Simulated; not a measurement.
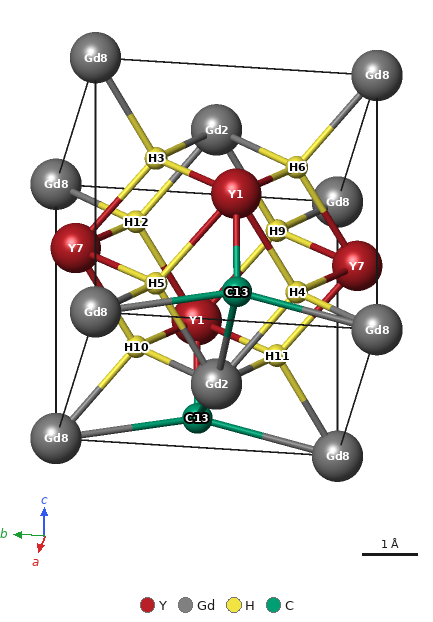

Fig. 1: The structure as given in the input (ball-and-stick view of the cell of the calculation, seen at an oblique angle; atoms are numbered from 1 in the order of the input). An atom can appear more than once, as a periodic image.

**Geometry relaxation of Gd2Y2H8C (part 1 of 2)**

The run: geometry relaxation of Gd2Y2H8C (defect cell, 13 atoms in the cell). Method and program: DFT PBE, scalar-relativistic, plane waves, PAW, spin-polarised.

The structure derives from a Materials Project entry. It belongs to a series of runs on one base structure; here: end point B relaxed. Figures and captions count atoms from 1; the log counts them from 0 in places.

## Input
```yaml
crystal:
  lattice:
    - [-3.706364, -3.706364, 0.0]
    - [3.706364, -3.706364, 0.0]
    - [0.0, 0.0, 5.247941]
  atoms:
    - { symbol: "Y", position: [0.0, 0.49999994, 0.49999999] }
    - { symbol: Gd, position: [0.49999994, 0.49999994, 0.0], spin: 7.0 }
    - { symbol: H, position: [0.24999997, 0.74999991, 0.74581246] }
    - { symbol: H, position: [0.24999997, 0.24999997, 0.25418753] }
    - { symbol: H, position: [0.24999997, 0.74999991, 0.25418753] }
    - { symbol: H, position: [0.24999997, 0.24999997, 0.74581246] }
    - { symbol: "Y", position: [0.49999994, 0.0, 0.49999999] }
    - { symbol: Gd, position: [0.0, 0.0, 0.0], spin: 7.0 }
    - { symbol: H, position: [0.74999991, 0.24999997, 0.74581246] }
    - { symbol: H, position: [0.74999991, 0.74999991, 0.25418753] }
    - { symbol: H, position: [0.74999991, 0.24999997, 0.25418753] }
    - { symbol: H, position: [0.74999991, 0.74999991, 0.74581246] }
    - { symbol: C, position: [0.00413841, 0.49698216, 0.11617821] }
magnetization:
  spin_polarized: true
basis:
  ecutwfc: 420.0
kpoints:
  mp_grid: { grid: [5, 5, 5] }
hamiltonian:
  xc: pbe
scf:
  occupations: { method: gaussian, width: 0.1 }
  lower_state_search: "off"
relax:
  f_tol: 0.03
  max_steps: 60
  adjacent_minimum: "off"
output:
  write_density: true
  write_potential: true
  elf: true
  volumetric_format: npy
```

Run on 4 threads of Arm Neoverse V2, 24 GiB of memory available, shared host.

Launch command:
```bash
dft run input.yaml --threads 4 --pin off --max-ram 10240MiB --backend cpu --events-out ev --progress --plain --runs-dir out
```

## Log
```
Engine: dft, aarch64-unknown-linux-gnu
Pseudopotentials: kind: paw
Pseudopotential: Y, paw, valence charge 11, recommended cutoff 420 eV (normal), Y.paw
Pseudopotential: Gd, paw, valence charge 18, recommended cutoff 420 eV (normal), Gd.paw
Pseudopotential: H, paw, valence charge 1, recommended cutoff 420 eV (normal), H.paw
Pseudopotential: C, paw, valence charge 4, recommended cutoff 420 eV (normal), C.paw
Functional definition: PBE
  parameter kappa = 0.804
  parameter beta = 0.06672455060314922
  exchange = pbe_x(kappa = kappa, mu = beta*pi^2/3)
  correlation = pbe_c(beta = beta)
Crystal: 13 atoms, lattice volume = 144.183 Å³
Basis set: ecut = 420 eV, 2801 PW (Γ), exchange–correlation on 72×72×72 points (8 copies of the dense FFT grid, shifted against one another)
Bands: 55, of which v1, the nominal top of the filled ones, is band 35 counted from 1 (34 counted from 0)
Symmetry: 1 space group operations
Space group: P1 (ITA 1), of the structure as read, at distance tolerance 5.2e-5 Å
Magnetic group: BNS 1.1 (UNI 1), of the structure as read, at distance tolerance 5.2e-5 Å
k-points: 63 of 125 (time reversal used)
Non-local potential: Y, projectors of the file, l = 0: 3, l = 1: 2, l = 2: 2, l = 3: 1
Non-local potential: Gd, projectors of the file, l = 0: 3, l = 1: 2, l = 2: 2, l = 3: 3
Non-local potential: H, projectors of the file, l = 0: 2, l = 1: 1
Non-local potential: C, projectors of the file, l = 0: 2, l = 1: 2, l = 2: 1
PAW form: soft (Blöchl's): semilocal exchange-correlation on the pseudo side does not see the compensation charge
PAW one-centre angular grid: Y, 590 points (default); XC on 64 Gauss nodes
PAW one-centre angular grid: Gd, 590 points (default); XC on 64 Gauss nodes
PAW one-centre angular grid: H, 110 points (default); XC on 64 Gauss nodes
PAW one-centre angular grid: C, 110 points (default); XC on 64 Gauss nodes
Initial density: superposition of atomic densities (chi_scale 0.1, normalization cell, long waves kept (reshape's long-wave potential 0.01 eV rms))
Starting moments: Σ|m| = 14 μB on 2 of 13 sites
Initial wavefunctions: pseudopotential atomic-orbital guess
Functional: x = pbe(κ = 0.804, μ = 0.2195149727645171), c = pbe(β = 0.06672455060314922)
SCF iter   1: F=—  HF=-26742.533577 eV  |F-HF|=—  |Δ(HF+E_count)|=         —  Δρ=2.09e-1 (↑1.08e-1 ↓2.09e-1)  dr2=2.94e1  dr2_m=3.05e1  M=13.359 μB ∫|m|=14.088 μB  β_m=0.67  ethr=3.10e-3  ⟨swp⟩=6.2  Hψ=28992  notcnv=0  defer=17
Mixer restart at iter 1: flushing history
preconditioner: auto → Kerker (q_TF=auto, 2.419 Å⁻¹)  [metal: Δε(μ)=0.021 eV  Ē_g=13.148 eV  σ=0.100 eV  W_gap=0.12  n_scr=32 (ndim 8)  ℏωp=24.3 eV  f_vac=0.000  D(μ)=4.70/eV (n_scr^D=32)]
spin=Collinear: Kerker preconditioning applied to the charge; magnetization (m = ρ↑ − ρ↓) channel mixes plain (no charge-response kernel on spin).
SCF iter   2: F=—  HF=-26738.133586 eV  |F-HF|=—  |Δ(HF+E_count)|=    4.40e0  Δρ=9.19e-2 (↑7.60e-2 ↓9.19e-2)  dr2=5.08e0  dr2_m=8.26e0  M=13.687 μB ∫|m|=14.549 μB  β_m=1.00  ethr=3.10e-3  ⟨swp⟩=3.0  Hψ=15423  notcnv=0  defer=992
SCF iter   3: F=—  HF=-26735.774349 eV  |F-HF|=—  |Δ(HF+E_count)|=    2.36e0  Δρ=2.74e-2 (↑2.01e-2 ↓2.74e-2)  dr2=3.36e0  dr2_m=5.45e-2  M=13.592 μB ∫|m|=14.574 μB  β_m=1.00  ethr=3.10e-3  ⟨swp⟩=3.0  Hψ=13872  notcnv=0  defer=996
SCF iter   4: F=—  HF=-26738.998295 eV  |F-HF|=—  |Δ(HF+E_count)|=    3.22e0  Δρ=7.42e-3 (↑7.42e-3 ↓5.48e-3)  dr2=2.84e-1  dr2_m=3.05e-3  M=13.505 μB ∫|m|=14.526 μB  β_m=0.30  ethr=3.10e-3  ⟨swp⟩=2.9  Hψ=12526  notcnv=0  defer=967
SCF iter   5: F=—  HF=-26741.315442 eV  |F-HF|=—  |Δ(HF+E_count)|=    2.32e0  Δρ=8.85e-3 (↑3.18e-3 ↓8.85e-3)  dr2=1.09e-1  dr2_m=2.38e-2  M=13.303 μB ∫|m|=14.390 μB  β_m=0.30  ethr=4.05e-4  ⟨swp⟩=2.7  Hψ=11903  notcnv=0  defer=1006
SCF iter   6: F=—  HF=-26742.444878 eV  |F-HF|=—  |Δ(HF+E_count)|=    1.13e0  Δρ=3.20e-3 (↑2.85e-3 ↓3.20e-3)  dr2=1.99e-2  dr2_m=5.95e-3  M=13.406 μB ∫|m|=14.484 μB  β_m=1.00  ethr=1.55e-4  ⟨swp⟩=2.3  Hψ=11602  notcnv=0  defer=1006
SCF iter   7: F=—  HF=-26742.978542 eV  |F-HF|=—  |Δ(HF+E_count)|=   5.34e-1  Δρ=9.96e-4 (↑9.96e-4 ↓6.11e-4)  dr2=2.73e-3  dr2_m=4.20e-4  M=13.384 μB ∫|m|=14.504 μB  β_m=1.00  ethr=2.84e-5  ⟨swp⟩=2.0  Hψ=11903  notcnv=0  defer=1006
SCF iter   8: F=—  HF=-26743.237389 eV  |F-HF|=—  |Δ(HF+E_count)|=   2.59e-1  Δρ=4.66e-4 (↑4.66e-4 ↓4.63e-4)  dr2=4.92e-4  dr2_m=1.34e-4  M=13.367 μB ∫|m|=14.515 μB  β_m=0.30  ethr=3.89e-6  ⟨swp⟩=2.0  Hψ=10538  notcnv=0  defer=1006
Mixer restart at iter 8: flushing history
spin-set hold released at iteration 8 (site moments contracting): the magnetisation degrees of freedom join the quasi-Newton model from the next iteration; the mixer history was flushed
SCF iter   9: F=—  HF=-26743.364739 eV  |F-HF|=—  |Δ(HF+E_count)|=   1.27e-1  Δρ=5.59e-4 (↑3.96e-4 ↓5.59e-4)  dr2=7.62e-4  dr2_m=1.34e-4  M=13.379 μB ∫|m|=14.529 μB  β_m=0.65  ethr=7.03e-7  ⟨swp⟩=2.0  Hψ=12167  notcnv=0  defer=1006
SCF iter  10: F=—  HF=-26743.495765 eV  |F-HF|=—  |Δ(HF+E_count)|=   1.31e-1  Δρ=4.02e-4 (↑4.02e-4 ↓3.45e-4)  dr2=8.68e-4  dr2_m=5.61e-5  M=13.388 μB ∫|m|=14.555 μB  β_m=0.70  ethr=7.03e-7  ⟨swp⟩=3.5  Hψ=14692  notcnv=0  defer=1006
SCF iter  11: F=—  HF=-26743.495951 eV  |F-HF|=—  |Δ(HF+E_count)|=   1.86e-4  Δρ=8.75e-4 (↑5.03e-4 ↓8.75e-4)  dr2=3.15e-3  dr2_m=6.40e-5  M=13.404 μB ∫|m|=14.570 μB  β_m=0.70  ethr=7.03e-7  ⟨swp⟩=2.0  Hψ=11374  notcnv=0  defer=1006
SCF iter  12: F=—  HF=-26743.495254 eV  |F-HF|=—  |Δ(HF+E_count)|=   6.97e-4  Δρ=1.25e-4 (↑1.04e-4 ↓1.25e-4)  dr2=1.58e-5  dr2_m=1.37e-5  M=13.389 μB ∫|m|=14.564 μB  β_m=0.81  ethr=7.03e-7  ⟨swp⟩=2.0  Hψ=11488  notcnv=0  defer=1006
SCF iter  13: F=—  HF=-26743.495271 eV  |F-HF|=—  |Δ(HF+E_count)|=   1.69e-5  Δρ=1.02e-4 (↑1.02e-4 ↓6.11e-5)  dr2=1.65e-5  dr2_m=6.93e-6  M=13.386 μB ∫|m|=14.566 μB  β_m=0.90  ethr=2.25e-8  ⟨swp⟩=10.6  Hψ=52136  notcnv=0
SCF iter  14: F=-26743.495268 eV  HF=-26743.495282 eV  |F-HF|=1.38e-5  |Δ(HF+E_count)|=   1.05e-5  Δρ=9.20e-5 (↑4.30e-5 ↓9.20e-5)  dr2=1.46e-5  dr2_m=3.70e-6  M=13.383 μB ∫|m|=14.568 μB  ethr=2.25e-8  ⟨swp⟩=10.4  Hψ=51510  notcnv=0
SCF 1 converged in 14 iterations: F = -26743.495268 eV  dr2 = 1.46e-5
  greatest PAW one-centre occupation: 0.999 electrons in one spin orbital (limit 2), on the Gd atom at site 1 (counted from 0), in its partial waves of l = 0
relax step   1: F+E_penalty+E_count = -26743.49526775 eV  Δ(F+E_penalty+E_count) = +0.000e0 eV  max|allowed force component| = 5.056e0 eV/Å  Δτ_max = 0.0000 Å  (14 SCF iters, dr2 threshold 2.25e-5 eV, accepted)
Initial density: handed on by an earlier stage of this run
Starting moments: Σ|m| = 14 μB on 2 of 13 sites; this step starts from the density that it was given
Initial wavefunctions: those handed on with the density
iter 1 solved again at ethr=6.27e-4 eV; its pass at ethr=3.10e-3 eV (dr2=4.39e-1 eV) is discarded
SCF iter   1: F=—  HF=-26744.343422 eV  |F-HF|=—  |Δ(HF+E_count)|=         —  Δρ=2.19e-2 (↑1.72e-2 ↓2.19e-2)  dr2=4.30e-1  dr2_m=4.27e-1  M=13.205 μB ∫|m|=14.536 μB  β_m=0.30  ethr=6.27e-4  ⟨swp⟩=1.1  Hψ=24716  notcnv=0  defer=986
preconditioner: auto → Kerker (q_TF=auto, 2.419 Å⁻¹)  [metal: Δε(μ)=0.011 eV  Ē_g=13.402 eV  σ=0.100 eV  W_gap=0.06  n_scr=32 (ndim 8)  ℏωp=24.3 eV  f_vac=0.000  D(μ)=5.19/eV (n_scr^D=32)]
spin=Collinear: Kerker preconditioning applied to the charge; magnetization (m = ρ↑ − ρ↓) channel mixes plain (no charge-response kernel on spin).
SCF iter   2: F=—  HF=-26744.367865 eV  |F-HF|=—  |Δ(HF+E_count)|=   2.44e-2  Δρ=1.57e-2 (↑1.26e-2 ↓1.57e-2)  dr2=2.25e-1  dr2_m=2.27e-1  M=13.193 μB ∫|m|=14.558 μB  β_m=0.65  ethr=6.14e-4  ⟨swp⟩=1.5  Hψ=6814  notcnv=0  defer=986
SCF iter   3: F=—  HF=-26744.405015 eV  |F-HF|=—  |Δ(HF+E_count)|=   3.72e-2  Δρ=2.41e-3 (↑1.79e-3 ↓2.41e-3)  dr2=2.69e-2  dr2_m=1.12e-3  M=13.109 μB ∫|m|=14.578 μB  β_m=0.55  ethr=3.21e-4  ⟨swp⟩=2.2  Hψ=11770  notcnv=0  defer=986
SCF iter   4: F=—  HF=-26744.399975 eV  |F-HF|=—  |Δ(HF+E_count)|=   5.04e-3  Δρ=1.02e-3 (↑8.13e-4 ↓1.02e-3)  dr2=3.29e-3  dr2_m=4.30e-4  M=13.131 μB ∫|m|=14.624 μB  β_m=0.66  ethr=3.84e-5  ⟨swp⟩=2.0  Hψ=9999  notcnv=0  defer=992
SCF iter   5: F=—  HF=-26744.399932 eV  |F-HF|=—  |Δ(HF+E_count)|=   4.32e-5  Δρ=6.95e-4 (↑2.88e-4 ↓6.95e-4)  dr2=1.12e-3  dr2_m=2.20e-4  M=13.108 μB ∫|m|=14.639 μB  β_m=0.70  ethr=4.71e-6  ⟨swp⟩=2.3  Hψ=9393  notcnv=0  defer=992
SCF iter   6: F=—  HF=-26744.399991 eV  |F-HF|=—  |Δ(HF+E_count)|=   5.98e-5  Δρ=2.70e-4 (↑2.65e-4 ↓2.70e-4)  dr2=1.30e-4  dr2_m=7.34e-5  M=13.101 μB ∫|m|=14.651 μB  β_m=0.85  ethr=1.60e-6  ⟨swp⟩=2.1  Hψ=7971  notcnv=0  defer=992
SCF iter   7: F=—  HF=-26744.400122 eV  |F-HF|=—  |Δ(HF+E_count)|=   1.30e-4  Δρ=2.71e-4 (↑1.40e-4 ↓2.71e-4)  dr2=1.71e-4  dr2_m=3.03e-5  M=13.091 μB ∫|m|=14.662 μB  β_m=0.76  ethr=1.86e-7  ⟨swp⟩=2.0  Hψ=9662  notcnv=0  defer=992
SCF iter   8: F=—  HF=-26744.400123 eV  |F-HF|=—  |Δ(HF+E_count)|=   1.00e-6  Δρ=1.88e-4 (↑9.45e-5 ↓1.88e-4)  dr2=7.62e-5  dr2_m=1.58e-5  M=13.087 μB ∫|m|=14.666 μB  β_m=0.67  ethr=1.43e-7  ⟨swp⟩=8.8  Hψ=48089  notcnv=0
SCF iter   9: F=-26744.400121 eV  HF=-26744.400126 eV  |F-HF|=4.82e-6  |Δ(HF+E_count)|=   3.59e-6  Δρ=6.78e-5 (↑4.47e-5 ↓6.78e-5)  dr2=6.77e-6  dr2_m=3.28e-6  M=13.083 μB ∫|m|=14.672 μB  ethr=1.09e-7  ⟨swp⟩=10.5  Hψ=52652  notcnv=0
SCF 2 converged in 9 iterations: F = -26744.400121 eV  dr2 = 6.77e-6
  greatest PAW one-centre occupation: 0.999 electrons in one spin orbital (limit 2), on the Gd atom at site 7 (counted from 0), in its partial waves of l = 0
relax step   2: F+E_penalty+E_count = -26744.40012149 eV  Δ(F+E_penalty+E_count) = -9.049e-1 eV  max|allowed force component| = 2.421e0 eV/Å  Δτ_max = 0.1945 Å  (9 SCF iters, dr2 threshold 1.00e-4 eV, accepted)
iter 1 solved again at ethr=2.77e-4 eV; its pass at ethr=3.10e-3 eV (dr2=1.94e-1 eV) is discarded
SCF iter   1: F=—  HF=-26744.796822 eV  |F-HF|=—  |Δ(HF+E_count)|=         —  Δρ=1.19e-2 (↑9.30e-3 ↓1.19e-2)  dr2=1.89e-1  dr2_m=1.07e-1  M=12.975 μB ∫|m|=14.679 μB  β_m=0.30  ethr=2.77e-4  ⟨swp⟩=1.0  Hψ=23035  notcnv=0  defer=1003
preconditioner: auto → Kerker (q_TF=auto, 2.419 Å⁻¹)  [metal: Δε(μ)=0.022 eV  Ē_g=13.410 eV  σ=0.100 eV  W_gap=0.12  n_scr=32 (ndim 8)  ℏωp=24.3 eV  f_vac=0.000  D(μ)=3.73/eV (n_scr^D=26)]
spin=Collinear: Kerker preconditioning applied to the charge; magnetization (m = ρ↑ − ρ↓) channel mixes plain (no charge-response kernel on spin).
SCF iter   2: F=—  HF=-26744.794753 eV  |F-HF|=—  |Δ(HF+E_count)|=   2.07e-3  Δρ=8.60e-3 (↑6.81e-3 ↓8.60e-3)  dr2=1.03e-1  dr2_m=5.75e-2  M=12.965 μB ∫|m|=14.695 μB  β_m=0.65  ethr=2.70e-4  ⟨swp⟩=1.0  Hψ=5927  notcnv=0  defer=1003
SCF iter   3: F=—  HF=-26744.796566 eV  |F-HF|=—  |Δ(HF+E_count)|=   1.81e-3  Δρ=1.39e-3 (↑1.17e-3 ↓1.39e-3)  dr2=8.08e-3  dr2_m=4.22e-4  M=12.916 μB ∫|m|=14.718 μB  β_m=0.56  ethr=1.46e-4  ⟨swp⟩=2.0  Hψ=11571  notcnv=0  defer=1003
SCF iter   4: F=—  HF=-26744.794908 eV  |F-HF|=—  |Δ(HF+E_count)|=   1.66e-3  Δρ=7.23e-4 (↑6.75e-4 ↓7.23e-4)  dr2=1.58e-3  dr2_m=2.55e-4  M=12.929 μB ∫|m|=14.745 μB  β_m=0.70  ethr=1.15e-5  ⟨swp⟩=2.0  Hψ=10108  notcnv=0  defer=1003
SCF iter   5: F=—  HF=-26744.795041 eV  |F-HF|=—  |Δ(HF+E_count)|=   1.33e-4  Δρ=3.09e-4 (↑2.57e-4 ↓3.09e-4)  dr2=2.06e-4  dr2_m=7.42e-5  M=12.917 μB ∫|m|=14.759 μB  β_m=0.85  ethr=2.26e-6  ⟨swp⟩=2.0  Hψ=9428  notcnv=0  defer=1003
SCF iter   6: F=—  HF=-26744.795157 eV  |F-HF|=—  |Δ(HF+E_count)|=   1.16e-4  Δρ=1.78e-4 (↑1.56e-4 ↓1.78e-4)  dr2=9.69e-5  dr2_m=1.93e-5  M=12.906 μB ∫|m|=14.771 μB  β_m=0.78  ethr=2.94e-7  ⟨swp⟩=2.0  Hψ=8378  notcnv=0  defer=1003
SCF iter   7: F=—  HF=-26744.795161 eV  |F-HF|=—  |Δ(HF+E_count)|=   3.75e-6  Δρ=1.43e-4 (↑1.01e-4 ↓1.43e-4)  dr2=4.02e-5  dr2_m=1.24e-5  M=12.904 μB ∫|m|=14.775 μB  β_m=0.74  ethr=1.38e-7  ⟨swp⟩=11.2  Hψ=58049  notcnv=0
SCF iter   8: F=—  HF=-26744.795170 eV  |F-HF|=—  |Δ(HF+E_count)|=   9.21e-6  Δρ=1.03e-4 (↑4.36e-5 ↓1.03e-4)  dr2=1.64e-5  dr2_m=6.08e-6  M=12.899 μB ∫|m|=14.780 μB  β_m=0.80  ethr=5.75e-8  ⟨swp⟩=10.2  Hψ=51267  notcnv=0
SCF iter   9: F=-26744.795179 eV  HF=-26744.795178 eV  |F-HF|=9.18e-7  |Δ(HF+E_count)|=   8.24e-6  Δρ=3.87e-5 (↑3.87e-5 ↓3.72e-5)  dr2=7.15e-7  dr2_m=1.76e-6  M=12.895 μB ∫|m|=14.785 μB  ethr=2.35e-8  ⟨swp⟩=9.8  Hψ=47327  notcnv=0
SCF 3 converged in 9 iterations: F = -26744.795179 eV  dr2 = 7.15e-7
  Residual-converged pass: ⟨swp⟩=1.2  Hψ=7520  notcnv=0  max |occ|·‖R‖ = 7.1e-9 eV (tolerance 1.0e-8 eV)  dr2=7.15e-7  dr2_m=1.76e-6  dr2_onsite=4.37e-7  max |Δocc| = 2.3e-11
relax step   3: F+E_penalty+E_count = -26744.79517895 eV  Δ(F+E_penalty+E_count) = -3.951e-1 eV  max|allowed force component| = 1.040e0 eV/Å  Δτ_max = 0.1947 Å  (9 SCF iters, dr2 threshold 1.00e-4 eV, accepted)
SCF iter   1: F=—  HF=-26744.905978 eV  |F-HF|=—  |Δ(HF+E_count)|=         —  Δρ=6.81e-3 (↑4.14e-3 ↓6.81e-3)  dr2=7.44e-2  dr2_m=2.46e-2  M=12.887 μB ∫|m|=14.761 μB  β_m=0.30  ethr=1.93e-3  ⟨swp⟩=3.7  Hψ=14976  notcnv=0  defer=958
preconditioner: auto → Kerker (q_TF=auto, 2.419 Å⁻¹)  [metal: Δε(μ)=0.030 eV  Ē_g=13.409 eV  σ=0.100 eV  W_gap=0.17  n_scr=32 (ndim 8)  ℏωp=24.3 eV  f_vac=0.000  D(μ)=3.20/eV (n_scr^D=18)]
spin=Collinear: Kerker preconditioning applied to the charge; magnetization (m = ρ↑ − ρ↓) channel mixes plain (no charge-response kernel on spin).
SCF iter   2: F=—  HF=-26744.904931 eV  |F-HF|=—  |Δ(HF+E_count)|=   1.05e-3  Δρ=5.00e-3 (↑3.04e-3 ↓5.00e-3)  dr2=3.98e-2  dr2_m=1.38e-2  M=12.889 μB ∫|m|=14.768 μB  β_m=0.65  ethr=1.06e-4  ⟨swp⟩=1.0  Hψ=8065  notcnv=0  defer=990
SCF iter   3: F=—  HF=-26744.909369 eV  |F-HF|=—  |Δ(HF+E_count)|=   4.44e-3  Δρ=2.03e-3 (↑1.14e-3 ↓2.03e-3)  dr2=1.93e-2  dr2_m=6.17e-4  M=12.874 μB ∫|m|=14.738 μB  β_m=0.51  ethr=5.68e-5  ⟨swp⟩=2.0  Hψ=9779  notcnv=0  defer=990
SCF iter   4: F=—  HF=-26744.906179 eV  |F-HF|=—  |Δ(HF+E_count)|=   3.19e-3  Δρ=5.47e-4 (↑5.47e-4 ↓4.05e-4)  dr2=1.33e-3  dr2_m=7.31e-5  M=12.889 μB ∫|m|=14.762 μB  β_m=0.65  ethr=2.75e-5  ⟨swp⟩=2.0  Hψ=8704  notcnv=0  defer=990
SCF iter   5: F=—  HF=-26744.906185 eV  |F-HF|=—  |Δ(HF+E_count)|=   5.92e-6  Δρ=2.78e-4 (↑2.78e-4 ↓2.35e-4)  dr2=3.63e-4  dr2_m=1.79e-5  M=12.891 μB ∫|m|=14.758 μB  β_m=0.65  ethr=1.91e-6  ⟨swp⟩=2.0  Hψ=9272  notcnv=0  defer=992
SCF iter   6: F=—  HF=-26744.906139 eV  |F-HF|=—  |Δ(HF+E_count)|=   4.59e-5  Δρ=1.12e-4 (↑1.12e-4 ↓9.75e-5)  dr2=7.94e-5  dr2_m=4.23e-6  M=12.895 μB ∫|m|=14.759 μB  β_m=0.76  ethr=1.43e-7  ⟨swp⟩=9.1  Hψ=49894  notcnv=0
SCF iter   7: F=-26744.906128 eV  HF=-26744.906134 eV  |F-HF|=6.24e-6  |Δ(HF+E_count)|=   4.32e-6  Δρ=4.40e-5 (↑4.24e-5 ↓4.40e-5)  dr2=9.36e-6  dr2_m=1.15e-6  M=12.896 μB ∫|m|=14.757 μB  ethr=1.13e-7  ⟨swp⟩=10.3  Hψ=52007  notcnv=0
SCF 4 converged in 7 iterations: F = -26744.906128 eV  dr2 = 9.36e-6
relax step   4: F+E_penalty+E_count = -26744.90612820 eV  Δ(F+E_penalty+E_count) = -1.109e-1 eV  max|allowed force component| = 2.193e-2 eV/Å  Δτ_max = 0.1715 Å  (7 SCF iters, dr2 threshold 1.00e-4 eV, accepted)
iter 1 solved again at ethr=1.34e-8 eV; its pass at ethr=3.10e-3 eV (dr2=9.36e-6 eV) is discarded
SCF iter   1: F=—  HF=-26744.906134 eV  |F-HF|=—  |Δ(HF+E_count)|=         —  Δρ=4.40e-5 (↑4.24e-5 ↓4.40e-5)  dr2=9.36e-6  dr2_m=1.15e-6  M=12.896 μB ∫|m|=14.757 μB  β_m=0.30  ethr=1.34e-8  ⟨swp⟩=1.0  Hψ=17280  notcnv=0  defer=992
preconditioner: auto → Kerker (q_TF=auto, 2.419 Å⁻¹)  [metal: Δε(μ)=0.026 eV  Ē_g=13.410 eV  σ=0.100 eV  W_gap=0.14  n_scr=32 (ndim 8)  ℏωp=24.3 eV  f_vac=0.000  D(μ)=3.16/eV (n_scr^D=18)]
spin=Collinear: Kerker preconditioning applied to the charge; magnetization (m = ρ↑ − ρ↓) channel mixes plain (no charge-response kernel on spin).
SCF iter   2: F=—  HF=-26744.906134 eV  |F-HF|=—  |Δ(HF+E_count)|=   2.68e-7  Δρ=3.35e-5 (↑3.35e-5 ↓3.05e-5)  dr2=4.86e-6  dr2_m=8.33e-7  M=12.896 μB ∫|m|=14.756 μB  β_m=0.39  ethr=1.34e-8  ⟨swp⟩=1.5  Hψ=6725  notcnv=0  defer=992
SCF iter   3: F=—  HF=-26744.906135 eV  |F-HF|=—  |Δ(HF+E_count)|=   5.06e-7  Δρ=2.62e-5 (↑2.62e-5 ↓2.54e-5)  dr2=3.07e-6  dr2_m=5.84e-7  M=12.897 μB ∫|m|=14.756 μB  β_m=0.69  ethr=6.94e-9  ⟨swp⟩=1.5  Hψ=5991  notcnv=0  defer=992
SCF iter   4: F=-26744.906136 eV  HF=-26744.906136 eV  |F-HF|=1.86e-8  |Δ(HF+E_count)|=   1.13e-6  Δρ=7.99e-6 (↑7.99e-6 ↓6.78e-6)  dr2=6.88e-8  dr2_m=5.69e-8  M=12.898 μB ∫|m|=14.754 μB  ethr=1.43e-10  ⟨swp⟩=7.6  Hψ=42939  notcnv=0
SCF 5 converged in 4 iterations: F = -26744.906136 eV  dr2 = 6.88e-8
relax step   5: F+E_penalty+E_count = -26744.90613582 eV  Δ(F+E_penalty+E_count) = -7.625e-6 eV  max|allowed force component| = 2.153e-2 eV/Å  Δτ_max = 0.0000 Å  (4 SCF iters, accepted)
```

The PBE relaxation behind this (13 atoms in its input) took 3.3 min on 4 threads of Arm Neoverse V2. The machine was shared, so the time is rough. The program was a development build.
